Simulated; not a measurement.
# MoS2: single-point calculation

The run: single-point calculation of MoS2 (R3m, 3 atoms in the cell). Method and program: DFT PBE, scalar-relativistic, plane waves, PAW, spin-polarised.

The structure derives from an entry of the Crystallography Open Database. It belongs to a series of runs on one base structure; here: the base's level on the hybrids' mesh.

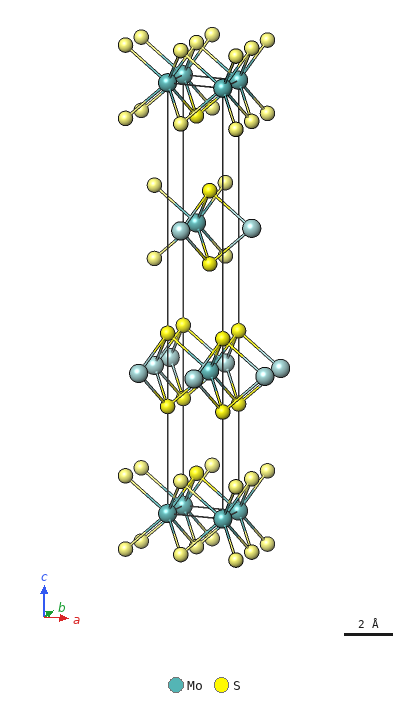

**Figure 1.** The input geometry (ball-and-stick view of the cell 3 times as large as that of the calculation, set on its symmetry axes, seen slightly off an axis; neighbours outside the cell are drawn fainter). An atom can appear more than once, as a periodic image. Near neighbours in the periodic cell (some may lie outside the picture): Mo has 6 S at 2.40 Å; S has 3 Mo at 2.40 Å.

The input:
```yaml
crystal:
  lattice:
    - [1.5809882043, 0.9127839653, 6.1272925088]
    - [-1.5809882043, 0.9127839653, 6.1272925088]
    - [0.0, -1.8255679307, 6.1272925088]
  atoms:
    - { symbol: Mo, position: [6.1804e-06, 6.1804e-06, 6.1804e-06], spin: 0.05 }
    - { symbol: S, position: [0.7516968194, 0.7516968194, 0.7516968194] }
    - { symbol: S, position: [0.5815970002, 0.5815970002, 0.5815970002] }
basis:
  ecutwfc: 420
  ecutrho_ratio: 4
kpoints:
  mp_grid: { grid: [4, 4, 4] }
hamiltonian:
  xc: pbe
scf:
  occupations: { method: gaussian, width: 0.05 }
  lower_state_search: "off"
output:
  forces: true
  stress: true
  eigenvalues: true
  populations: true
  write_density: true
  write_potential: true
  elf: true
  volumetric_format: npy
magnetization:
  spin_polarized: true
checkpoint:
  read: start.run
  write: ck
  compress: false
  write_wavefunctions: false
  write_every: 100000
```

Machine: 4 threads of Arm Neoverse V1, 24 GiB of memory available, shared host.

Launched with:
```bash
dft run input.yaml --threads 4 --pin off --max-ram 8192MiB --backend cpu --events-out ev --progress --plain --runs-dir out
```

What the program printed:
```
Warning: checkpoint.read: basis.fft_grid_basis: the saved state records [[1, 0, -1], [0, 1, -1], [0, 0, 1]]; without it this run's FFT boxes would lie on [[1, -1, 0], [0, 1, 0], [0, -1, 1]]; this run lays them on the saved basis, on which the saved density and orbitals are stored
Engine: dft, aarch64-unknown-linux-gnu
Pseudopotentials: kind: paw
Pseudopotential: Mo, paw, valence charge 14, recommended cutoff 420 eV (normal), Mo.paw
Pseudopotential: S, paw, valence charge 6, recommended cutoff 420 eV (normal), S.paw
Functional definition: PBE
  parameter kappa = 0.804
  parameter beta = 0.06672455060314922
  exchange = pbe_x(kappa = kappa, mu = beta*pi^2/3)
  correlation = pbe_c(beta = beta)
Crystal: 3 atoms, lattice volume = 53.054 Å³
Basis set: ecut = 420 eV, 1011 PW (Γ), FFT grids on a1−a3, a2−a3, a3, exchange–correlation on 48×48×90 points (8 copies of the dense FFT grid, shifted against one another)
Bands: 18, of which v1, the nominal top of the filled ones, is band 13 counted from 1 (12 counted from 0)
Symmetry: 6 space group operations
Space group: R3m (ITA 160), of the structure as read, at distance tolerance 3.8e-5 Å
Magnetic group: BNS 160.65 (UNI 1295), of the structure as read, at distance tolerance 3.8e-5 Å
k-points: 13 of 64 (time reversal used)
Non-local potential: Mo, projectors of the file, l = 0: 3, l = 1: 2, l = 2: 2, l = 3: 1
Non-local potential: S, projectors of the file, l = 0: 2, l = 1: 2, l = 2: 2
PAW form: soft (Blöchl's): semilocal exchange-correlation on the pseudo side does not see the compensation charge
PAW one-centre angular grid: Mo, 590 points (default); XC on 64 Gauss nodes
PAW one-centre angular grid: S, 110 points (default); XC on 64 Gauss nodes
Initial density: read from a saved state, or passed on in memory by an earlier SCF of this step, an earlier step, the calling program or the single point that the run made first
Starting moments: Σ|m| = 0.05 μB on 1 of 3 sites; this step starts from the density that it was given
Initial wavefunctions: pseudopotential atomic-orbital guess
Functional: x = pbe(κ = 0.804, μ = 0.2195149727645171), c = pbe(β = 0.06672455060314922)
iter 1 solved again at ethr=1.92e-6 eV; its pass at ethr=3.10e-3 eV (dr2=5.00e-4 eV) is discarded
SCF iter   1: F=—  HF=-6762.816444 eV  |F-HF|=—  |Δ(HF+E_count)|=         —  Δρ=4.55e-4 (↑4.55e-4 ↓4.55e-4)  dr2=8.03e-4  dr2_m=7.18e-13  M=0.000 μB ∫|m|=0.000 μB  β_m=0.30  ethr=1.92e-6  ⟨swp⟩=2.8  Hψ=3696  notcnv=0
eigensolver tolerance schedule calibrated: the retry pair's looser diagonalisation under-reported the residual by θ = 0.38 (0.12/decade); ethr = c·dr2/N_el runs at the constant in force after the calibration composes with the one it found (an armed cap, an earlier calibration), c = 7.2e-2
preconditioner: auto → none  [insulator: Δε(μ)=1.191 eV  Ē_g=9.034 eV  σ=0.050 eV  W_gap=1.00  n_scr=16 (ndim 8)  ℏωp=21.6 eV  f_vac=0.013  D(μ)=0.00/eV (n_scr^D=0)  ε∞_Penn≈6.7]
SCF iter   2: F=—  HF=-6762.816417 eV  |F-HF|=—  |Δ(HF+E_count)|=   2.74e-5  Δρ=3.79e-4 (↑3.79e-4 ↓3.79e-4)  dr2=7.10e-4  dr2_m=4.38e-13  M=0.000 μB ∫|m|=0.000 μB  β_m=0.24  ethr=1.92e-6  ⟨swp⟩=2.0  Hψ=632  notcnv=0
SCF iter   3: F=—  HF=-6762.816321 eV  |F-HF|=—  |Δ(HF+E_count)|=   9.63e-5  Δρ=1.87e-4 (↑1.87e-4 ↓1.87e-4)  dr2=3.87e-5  dr2_m=3.38e-13  M=0.000 μB ∫|m|=0.000 μB  β_m=0.42  ethr=1.92e-6  ⟨swp⟩=2.2  Hψ=560  notcnv=0
SCF iter   4: F=—  HF=-6762.816311 eV  |F-HF|=—  |Δ(HF+E_count)|=   9.34e-6  Δρ=2.89e-5 (↑2.89e-5 ↓2.88e-5)  dr2=2.18e-6  dr2_m=3.29e-12  M=0.000 μB ∫|m|=0.000 μB  β_m=0.44  ethr=1.07e-7  ⟨swp⟩=2.1  Hψ=761  notcnv=0
SCF iter   5: F=—  HF=-6762.816311 eV  |F-HF|=—  |Δ(HF+E_count)|=   1.88e-7  Δρ=1.68e-5 (↑1.68e-5 ↓1.68e-5)  dr2=1.41e-6  dr2_m=4.64e-13  M=0.000 μB ∫|m|=0.000 μB  β_m=0.39  ethr=6.05e-9  ⟨swp⟩=2.0  Hψ=660  notcnv=0
SCF iter   6: F=-6762.816311 eV  HF=-6762.816311 eV  |F-HF|=1.75e-8  |Δ(HF+E_count)|=   1.79e-7  Δρ=4.74e-6 (↑4.72e-6 ↓4.74e-6)  dr2=5.40e-8  dr2_m=5.21e-13  M=0.000 μB ∫|m|=0.000 μB  ethr=2.78e-10  ⟨swp⟩=7.1  Hψ=2894  notcnv=0
WARN: the starting moments were not kept: the SCF closed with an absolute magnetisation of 4.2e-7 μB, where they sum to 0.05 μB in size (1 site). That is at most 0.1 of that sum. Measured as dr2_m measures the in/out step, that magnetisation stands 3.5e-14 eV from none, at or under the dr2_threshold of 1.0e-7 eV: it is no larger than a step whose dr2_m would equal this threshold. The system may hold no moment; this SCF shows only that its start led to no more than that. This SCF took its magnetisation from a saved state (the deck's checkpoint.read, a session's seed or a resume), or from the single point or search that the run made first, and not from the starting moments. Where the run's atoms have moved since that state, how it is taken is a key of its own (checkpoint.density_extrapolation: follow_atoms, where typed, takes the whole of its magnetisation to them with its atoms, but for some exceptions; the density_extrapolation keyword of a session's seed is the same key). To be rid of a resumed run's state, run its deck in a fresh run directory. To be rid of the state of a single point that the run made first, give starting moments in the input or, where a deck that gives them still makes one, type scf.lower_state_search: off. To try another start, run it without that state.
SCF 1 converged in 6 iterations: F = -6762.816311 eV  dr2 = 5.40e-8
  greatest PAW one-centre occupation: 0.998 electrons in one spin orbital (limit 2), on the Mo atom at site 0 (counted from 0), in its partial waves of l = 0
SCF converged after 6 iterations
Magnetization: 0.0000 μB (13.0000 up, 13.0000 down)
Absolute magnetization: 0.0000 μB (∫|ρ↑−ρ↓|, with the PAW one-centre terms)
Spin contamination: 0.0000 ħ² per cell (⟨S²⟩ above its minimum at these occupations)
Per-site moments (μB) at R_I (Å): [(1.5482499858715925e-7, 0.991318730606604), (-4.312527047347726e-8, 0.991318730606604), (-2.607406982093183e-8, 0.9915745811531411)]
Free energy (F): -6762.816311 eV
Harris-Foulkes:  -6762.816311 eV  (|F-HF|=1.75e-8)
Internal energy: -6762.816311 eV  (E = F + TS)
E sigma→0 (E₀):  -6762.816311 eV
Fermi energy:    11.694822 eV
--- Per-component energies (eV) ---
  E_band       = -152.223108
  E_kinetic    = 656.428813
  E_local      = -1940.186507  (includes V_loc(G=0)·N_el)
  E_nonlocal   = 199.254809
  E_hartree    = 745.504059
  E_xc         = -378.742139
  E_vxc        = -405.340267  (∫ρ·V_xc dr)
  E_paw        = -4401.557625  (= ΣΔE_a)
  E_vpaw       = -153.384204  (= ΣTr[D̂ρ^β])
  E_aug_tail   = 0.000040  (compensation charges beyond the density's cutoff)
  E_ewald      = -1643.517761
  E_smearing   = -0.000000  (= −TS)
  E_closure    = -0.000000  (closes the sum)
  Σ components = -6762.816311   (vs F -6762.816311, Δ=0.00e0)
--- Forces (eV/Å), atoms counted from 1 ---
  atom   1  Mo     0.00000000    -0.00000000     0.00621853
  atom   2  S      0.00000000     0.00000000    -0.04392910
  atom   3  S      0.00000000    -0.00000000     0.03774095
  max |Σ_I F_I| component: 3.04e-5 eV/Å
--- Stress (GPa, compression-positive) ---
        2.442348       0.000000      -0.000000
        0.000000       2.442348      -0.000000
       -0.000000      -0.000000       2.748519
  P = ⅓ Tr σ = 2.5444 GPa (25.444 kbar)
--- Band table (eV; the first three rows and the last of 26) ---
  k-point 0 ↑: bands = ["-50.4363", "-24.5854", "-24.3611", "-24.3611", "-3.9427", "-2.2568", "4.1485", "7.7965", "7.7965", "8.8909", "8.8909", "9.8755", "9.9074", "13.1335", "13.1335", "13.5059", "13.5059", "16.6383"]
  k-point 1 ↑: bands = ["-50.4158", "-24.5627", "-24.5451", "-24.4072", "-3.0686", "-1.9809", "4.9353", "6.4723", "7.0204", "7.8721", "8.6596", "9.4386", "9.5843", "12.2995", "12.8717", "13.7052", "14.0909", "18.4360"]
  k-point 2 ↑: bands = ["-50.3953", "-24.7582", "-24.5044", "-24.4529", "-1.9187", "-1.6508", "4.4294", "5.5549", "6.1183", "7.1688", "8.7433", "9.5360", "9.6395", "12.7351", "13.1238", "14.4989", "14.5631", "16.3802"]
  k-point 12 ↓: bands = ["-50.4363", "-24.5855", "-24.3611", "-24.3611", "-3.6553", "-2.7281", "5.2224", "7.5240", "7.7793", "7.7793", "8.9242", "8.9242", "11.0999", "13.2379", "13.2379", "13.3596", "13.3596", "16.7459"]
--- Löwdin populations: 3 sites ---
  site symbol       q [e]    m [muB]
     0     Mo     13.6859     0.0000
     1      S      6.0546    -0.0000
     2      S      6.0586    -0.0000
  spilling = 0.007723 (of n_electrons = 26.000000)
```

File populations.tsv:
```
# site	symbol	l	j	q_up	q_dn
# orbitals = lowdin
# n_electrons = 26.000000
# spilling = 0.007723
0	Mo	0_4S	-	0.982895	0.982895
0	Mo	0_5S	-	0.257915	0.257915
0	Mo	1_4P	-	2.996850	2.996850
0	Mo	2_4D	-	2.605309	2.605309
1	S	0_3S	-	0.885156	0.885156
1	S	1_3P	-	2.142168	2.142168
2	S	0_3S	-	0.885389	0.885389
2	S	1_3P	-	2.143922	2.143922
```

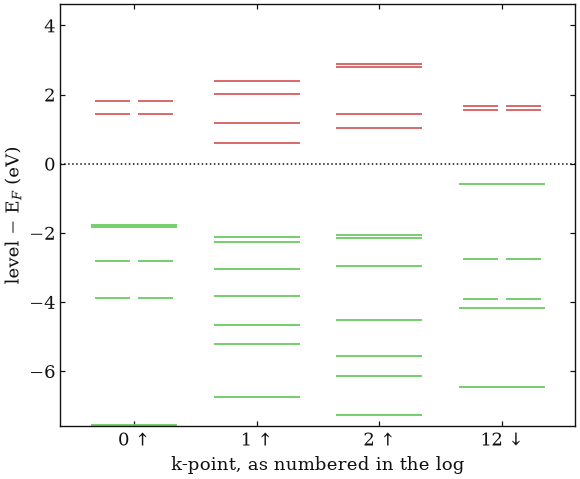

**Figure 2.** Kohn–Sham levels near the Fermi level (dotted) at the few k-points that the log prints; levels within 0.02 eV of each other stand side by side. Among these points the highest filled and lowest empty levels are 1.20 eV apart, which is the gap on the mesh.

Results in brief:

| quantity | value |
| --- | --- |
| outcome | converged |
| space group (tolerance 0.01 Å) | R3m (160) |
| electrons treated | 26 |
| free energy | −6762.8163 eV |
| Fermi energy | 11.695 eV |
| gap on the k-point mesh | 1.19 eV |
| net moment of the cell | 0.00 μB |
| integrated absolute moment | 0.00 μB |
| pressure | 2.54 GPa |
| largest force (length of the vector) | 0.044 eV/Å |
| wall time | 1.2 s (CPU time 3.9 s) |
| peak memory | 0.33 GiB |

The program warns: some starting moments were not kept.
